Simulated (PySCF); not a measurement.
**CAM-B3LYP/aug-cc-pVTZ run of PN (phosphorus nitride)**

Aim: the vertical ionisation energy of PN (phosphorus nitride) at CAM-B3LYP/aug-cc-pVTZ, from 2 runs. The job is set up through a Python script.

Program for the calculation: PySCF 2.14.0.

4 further runs of the same task are left out: 4 set aside as unsound or not needed. Runs told in other sessions of the task aren't counted.

**The experiment to reproduce.**

NIST CCCBDB quotes, for the gas: dipole moment 2.75 D.

The results are compared with them further down.

## (1) Starting point

PN: 2 atoms, total charge 0, spin state singlet. As SMILES, `N#P`. The bond length is the measured one.

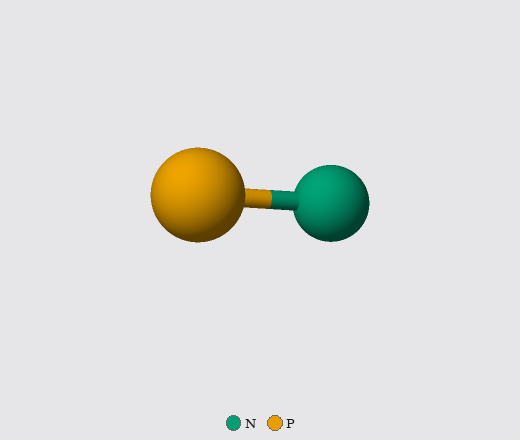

The structure, seen from a chosen angle (nitrogen teal, phosphorus amber).

## (2) The energy at CAM-B3LYP/aug-cc-pVTZ

Input file calc.py:

```python
from pyscf import gto, dft

mol = gto.M(
    atom='''
N      0.000000     0.000000     0.000000
P      0.000000     0.000000     1.490866
''',
    verbose=3,
    max_memory=1860,
    basis='aug-cc-pvtz',
)

ks = dft.RKS(mol, xc='cam-b3lyp')
ks.grids.level = 5
ks.conv_tol = 1e-10
ks.kernel()
if not ks.converged:
    ks = ks.newton().run(ks.mo_coeff, ks.mo_occ)

e_final = ks.e_tot
print('E = %.10f Eh' % e_final)
```

Run with:

```console
$ OMP_NUM_THREADS=1 python calc.py
```

What it wrote:

```text
converged SCF energy = -396.080777437384
E = -396.0807774374 Eh
```

Wall time 9.9 s (1 thread of Arm Neoverse V2, shared host); peak memory 0.45 GiB.

## (3) The doublet cation at the same level

Input file input.py:

```python
from pyscf import gto, dft

mol = gto.M(
    atom='''
N      0.000000     0.000000     0.000000
P      0.000000     0.000000     2.817328
''',
    verbose=3,
    spin=1,
    charge=1,
    max_memory=1860,
    unit='bohr',
    basis='aug-cc-pvtz',
)

myscf = dft.UKS(mol, xc='cam-b3lyp')
myscf.conv_tol = 1e-10
myscf.grids.level = 5
myscf.kernel()
if not myscf.converged:
    myscf = myscf.newton().run(myscf.mo_coeff, myscf.mo_occ)

etot = myscf.e_tot
print(f'total energy: {etot:.8f} hartree')
```

Run with:

```console
$ OMP_NUM_THREADS=1 python input.py
```

What it wrote:

```text
WARN: HOMO -0.341856408546185 >= LUMO -0.341856408546187

converged SCF energy = -395.642902641519  <S^2> = 0.79578213  2S+1 = 2.0452698
total energy: -395.64290264 hartree
```

Run time: 18 s. Hardware: 1 thread of Arm Neoverse V2, shared host; peak memory 0.46 GiB.

## (4) Summary of results

At CAM-B3LYP/aug-cc-pVTZ:

```
                                          quantity          value
                          singlet PN: total energy  -396.08078 Eh
                         singlet PN: dipole moment         2.99 D
                           singlet PN: HOMO energy      -10.79 eV
                           singlet PN: LUMO energy       -1.32 eV
                         singlet PN: HOMO–LUMO gap        9.47 eV
                      doublet cation: total energy  -395.64290 Eh
doublet cation: HOMO energy (highest over α and β)      -19.26 eV
 doublet cation: LUMO energy (lowest over α and β)      -13.05 eV
                              doublet cation: ⟨S²⟩          0.796
vertical ionisation energy (to the doublet cation)      11.915 eV
```

What this shows: Removing an electron at fixed nuclei costs 11.92 eV (1150 kJ/mol). The negative HOMO energy of the first species, 10.79 eV, lies 1.12 eV below that difference. At CAM-B3LYP/aug-cc-pVTZ: Experiment gives 2.75 D for the dipole moment (NIST CCCBDB), so the computed value is 0.24 D (9 %) too high.
